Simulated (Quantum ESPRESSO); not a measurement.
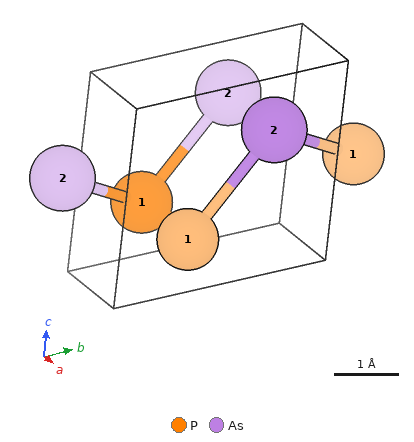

*The input geometry (ball-and-stick view of the cell of the calculation, set on other vectors, seen slightly off an axis; neighbours outside the cell are drawn fainter; atoms are numbered from 1 in the order of the input). An atom can appear more than once, as a periodic image.*

# AsP: relaxation of cell and atoms (part 1 of 2)

System: AsP (P1, 2 atoms in the cell).
Method: Kohn-Sham DFT of a periodic cell, LDA, GBRV 1.5 PBE, no spin polarisation (Quantum ESPRESSO 7.5).

The structure derives from a Materials Project entry.

Log:
```
This program is part of the open-source Quantum ESPRESSO suite
     for quantum simulation of materials; please cite
         "P. Giannozzi et al., J. Phys.:Condens. Matter 21 395502 (2009);
         "P. Giannozzi et al., J. Phys.:Condens. Matter 29 465901 (2017);
         "P. Giannozzi et al., J. Chem. Phys. 152 154105 (2020);
          URL
     in publications or presentations arising from this work. More details at

     IMPORTANT: XC functional enforced from input :
     Exchange-correlation= PZ
                           (   1   1   0   0   0   0   0)
     Any further DFT definition will be discarded
     Please, verify this is what you really want

     G-vector sticks info
     --------------------
     sticks:   dense  smooth     PW     G-vecs:    dense   smooth      PW
     Sum        1319     647    207                30409    10737    1929

     Using Slab Decomposition

     bravais-lattice index     =            0
     lattice parameter (alat)  =       7.4617  a.u.
     unit-cell volume          =     264.0114 (a.u.)^3
     number of atoms/cell      =            2
     number of atomic types    =            2
     number of electrons       =        10.00
     number of Kohn-Sham states=           10
     kinetic-energy cutoff     =      45.0000  Ry
     charge density cutoff     =     360.0000  Ry
     scf convergence threshold =      4.0E-10
     mixing beta               =       0.5000
     number of iterations used =            8  plain     mixing
     energy convergence thresh.=      1.0E-05
     force convergence thresh. =      4.0E-04
     press convergence thresh. =      3.0E-01
     Exchange-correlation= PZ
                           (   1   1   0   0   0   0   0)
     nstep                     =           40

     celldm(1)=   7.461705  celldm(2)=   0.000000  celldm(3)=   0.000000
     celldm(4)=   0.000000  celldm(5)=   0.000000  celldm(6)=   0.000000

     crystal axes: (cart. coord. in units of alat)
               a(1) = (   0.466659   0.269426   0.842401 )
               a(2) = (  -0.466659   0.269426   0.842401 )
               a(3) = (   0.000000  -0.538851   0.842401 )

     reciprocal axes: (cart. coord. in units 2 pi/alat)
               b(1) = (  1.071447  0.618600  0.395694 )
               b(2) = ( -1.071447  0.618600  0.395694 )
               b(3) = (  0.000000 -1.237200  0.395694 )

     PseudoPot. # 1 for P  read from file:
     p_pbe_v1.5.uspp.F.UPF
     Pseudo is Ultrasoft + core correction, Zval =  5.0
     Generated by new atomic code, or converted to UPF format
     Using radial grid of  903 points,  6 beta functions with:
                l(1) =   0
                l(2) =   0
                l(3) =   1
                l(4) =   1
                l(5) =   2
                l(6) =   2
     Q(r) pseudized with  8 coefficients,  rinner =    1.300   1.300   1.300
                                                       1.300   1.300

     PseudoPot. # 2 for As read from file:
     as_pbe_v1.uspp.F.UPF
     Pseudo is Ultrasoft + core correction, Zval =  5.0
     Generated by new atomic code, or converted to UPF format
     Using radial grid of  875 points,  6 beta functions with:
                l(1) =   0
                l(2) =   0
                l(3) =   1
                l(4) =   1
                l(5) =   2
                l(6) =   2
     Q(r) pseudized with  8 coefficients,  rinner =    1.300   1.300   1.300
                                                       1.300   1.300

     atomic species   valence    mass     pseudopotential
     P                 5.00    30.97380     P ( 1.00)
     As                5.00    74.92160     As( 1.00)

     No symmetry found

   Cartesian axes

     site n.     atom                  positions (alat units)
         1        P      tau(   1) = (   0.0195820  -0.0320810   1.9578434  )
         2        As     tau(   2) = (  -0.0195820   0.0320810   0.5693597  )

     number of k points=   112  Methfessel-Paxton smearing, width (Ry)=  0.0073

     Number of k-points >= 100: set verbosity='high' to print them.

     Dense  grid:    30409 G-vectors     FFT dimensions: (  45,  45,  45)

     Smooth grid:    10737 G-vectors     FFT dimensions: (  32,  32,  32)

     Initial potential from superposition of free atoms

     starting charge       9.9996, renormalised to      10.0000
     Starting wfcs are    8 randomized atomic wfcs +    2 random wfcs

     Self-consistent Calculation

     iteration #  1     ecut=    45.00 Ry     beta= 0.50
     Davidson diagonalization with overlap
     ethr =  1.00E-02,  avg # of iterations =  6.7

     Threshold (ethr) on eigenvalues was too large:
     Diagonalizing with lowered threshold

     Davidson diagonalization with overlap
     ethr =  1.45E-04,  avg # of iterations =  4.3

     total energy              =     -55.21093154 Ry
     estimated scf accuracy    <       0.01482948 Ry

     iteration #  2     ecut=    45.00 Ry     beta= 0.50
     Davidson diagonalization with overlap
     ethr =  1.48E-04,  avg # of iterations =  1.0

     total energy              =     -55.21105188 Ry
     estimated scf accuracy    <       0.00277816 Ry

     iteration #  3     ecut=    45.00 Ry     beta= 0.50
     Davidson diagonalization with overlap
     ethr =  2.78E-05,  avg # of iterations =  2.2

     total energy              =     -55.21119216 Ry
     estimated scf accuracy    <       0.00033929 Ry

     iteration #  4     ecut=    45.00 Ry     beta= 0.50
     Davidson diagonalization with overlap
     c_bands:  1 eigenvalues not converged
     ethr =  3.39E-06,  avg # of iterations =  5.6

     total energy              =     -55.21131502 Ry
     estimated scf accuracy    <       0.00000792 Ry

     iteration #  5     ecut=    45.00 Ry     beta= 0.50
     Davidson diagonalization with overlap
     ethr =  7.92E-08,  avg # of iterations =  7.6

     total energy              =     -55.21134513 Ry
     estimated scf accuracy    <       0.00000039 Ry

     iteration #  6     ecut=    45.00 Ry     beta= 0.50
     Davidson diagonalization with overlap
     ethr =  3.88E-09,  avg # of iterations =  5.0

     total energy              =     -55.21134552 Ry
     estimated scf accuracy    <       0.00000003 Ry

     iteration #  7     ecut=    45.00 Ry     beta= 0.50
     Davidson diagonalization with overlap
     ethr =  3.45E-10,  avg # of iterations =  4.5

     total energy              =     -55.21134555 Ry
     estimated scf accuracy    <          5.9E-09 Ry

     iteration #  8     ecut=    45.00 Ry     beta= 0.50
     Davidson diagonalization with overlap
     ethr =  5.94E-11,  avg # of iterations =  3.0

     End of self-consistent calculation

     Number of k-points >= 100: set verbosity='high' to print the bands.

     the Fermi energy is     7.8719 ev

!    total energy              =     -55.21134555 Ry
     estimated scf accuracy    <          7.6E-11 Ry
     smearing contrib. (-TS)   =       0.00000041 Ry
     internal energy E=F+TS    =     -55.21134596 Ry

     The total energy is F=E-TS. E is the sum of the following terms:
     one-electron contribution =       7.48943386 Ry
     hartree contribution      =       1.52768759 Ry
     xc contribution           =     -36.89439207 Ry
     ewald contribution        =     -27.33407534 Ry

     convergence has been achieved in   8 iterations

     Forces acting on atoms (cartesian axes, Ry/au):

     atom    1 type  1   force =    -0.04809388    0.04451716   -0.04223802
     atom    2 type  2   force =     0.04809388   -0.04451716    0.04223802

     Total force =     0.110262     Total SCF correction =     0.000004

     Computing stress (Cartesian axis) and pressure

          total   stress  (Ry/bohr**3)                   (kbar)     P=        1.27
   0.00012937  -0.00019090   0.00032217           19.03      -28.08       47.39
  -0.00019090  -0.00005123  -0.00035474          -28.08       -7.54      -52.18
   0.00032217  -0.00035474  -0.00005215           47.39      -52.18       -7.67

     BFGS Geometry Optimization
     Energy error            =      1.6E-02 Ry
     Gradient error          =      4.8E-02 Ry/Bohr
     Cell gradient error     =      5.2E+01 kbar

     number of scf cycles    =   1
     number of bfgs steps    =   0

     enthalpy           new  =     -55.2113455490 Ry

     new trust radius        =       0.0779669771 bohr
     new conv_thr            =       0.0000000004 Ry

     new unit-cell volume =    264.13743 a.u.^3 (    39.14113 Ang^3 )
     density =      4.49255 g/cm^3

CELL_PARAMETERS (angstrom)
   1.870305573   1.024188757   3.327344580
  -1.826878355   1.041776846   3.297662311
   0.036945341  -2.154462277   3.340807388

ATOMIC_POSITIONS (crystal)
P                0.7703881754        0.7422378786        0.8047770668
As               0.2296118246        0.2577621214        0.1952229332

     NEW-OLD atomic charge density approx. for the potential
     New effective cutoffs (rho, wfc):  366.81   45.95

     Self-consistent Calculation

     iteration #  1     ecut=    45.00 Ry     beta= 0.50
     Davidson diagonalization with overlap
     c_bands:  1 eigenvalues not converged
     c_bands:  1 eigenvalues not converged
     c_bands:  1 eigenvalues not converged
     c_bands:  1 eigenvalues not converged
     c_bands:  1 eigenvalues not converged
     c_bands:  1 eigenvalues not converged
     c_bands:  1 eigenvalues not converged
     ethr =  1.00E-06,  avg # of iterations = 11.9

     total energy              =     -55.22200808 Ry
     estimated scf accuracy    <       0.00034964 Ry

     iteration #  2     ecut=    45.00 Ry     beta= 0.50
     Davidson diagonalization with overlap
     ethr =  3.50E-06,  avg # of iterations =  1.2

     total energy              =     -55.22201541 Ry
     estimated scf accuracy    <       0.00004147 Ry

[... 102 further cycles ...]
     iteration #  1     ecut=    45.00 Ry     beta= 0.50
     Davidson diagonalization with overlap
     c_bands:  2 eigenvalues not converged
     c_bands:  2 eigenvalues not converged
     c_bands:  2 eigenvalues not converged
     c_bands:  1 eigenvalues not converged
     c_bands:  1 eigenvalues not converged
     c_bands:  1 eigenvalues not converged
     c_bands:  1 eigenvalues not converged
     c_bands:  1 eigenvalues not converged
     c_bands:  1 eigenvalues not converged
     c_bands:  1 eigenvalues not converged
     c_bands:  1 eigenvalues not converged
     c_bands:  1 eigenvalues not converged
     c_bands:  2 eigenvalues not converged
     c_bands:  1 eigenvalues not converged
     c_bands:  1 eigenvalues not converged
     c_bands:  1 eigenvalues not converged
     c_bands:  1 eigenvalues not converged
     c_bands:  1 eigenvalues not converged
     c_bands:  1 eigenvalues not converged
     c_bands:  1 eigenvalues not converged
     c_bands:  1 eigenvalues not converged
     c_bands:  1 eigenvalues not converged
     c_bands:  1 eigenvalues not converged
     c_bands:  1 eigenvalues not converged
     c_bands:  1 eigenvalues not converged
     c_bands:  1 eigenvalues not converged
     c_bands:  1 eigenvalues not converged
     c_bands:  1 eigenvalues not converged
     c_bands:  2 eigenvalues not converged
     c_bands:  2 eigenvalues not converged
     c_bands:  2 eigenvalues not converged
     c_bands:  1 eigenvalues not converged
     c_bands:  1 eigenvalues not converged
     c_bands:  1 eigenvalues not converged
     c_bands:  1 eigenvalues not converged
     c_bands:  2 eigenvalues not converged
     c_bands:  1 eigenvalues not converged
     c_bands:  1 eigenvalues not converged
     c_bands:  1 eigenvalues not converged
     c_bands:  1 eigenvalues not converged
     c_bands:  1 eigenvalues not converged
     c_bands:  1 eigenvalues not converged
     c_bands:  1 eigenvalues not converged
     c_bands:  1 eigenvalues not converged
     c_bands:  1 eigenvalues not converged
     c_bands:  1 eigenvalues not converged
     c_bands:  1 eigenvalues not converged
     c_bands:  1 eigenvalues not converged
     c_bands:  1 eigenvalues not converged
     c_bands:  1 eigenvalues not converged
     c_bands:  1 eigenvalues not converged
     c_bands:  1 eigenvalues not converged
     c_bands:  1 eigenvalues not converged
     c_bands:  1 eigenvalues not converged
     c_bands:  1 eigenvalues not converged
```

Time and hardware: the LDA cell relaxation behind this (2 atoms in its input) took 5.8 min of wall time on one thread of AMD EPYC 9R14 (Zen 4). Command: `OMP_NUM_THREADS=1 pw.x -in pw.in > pw.out`. The host was shared with other jobs.
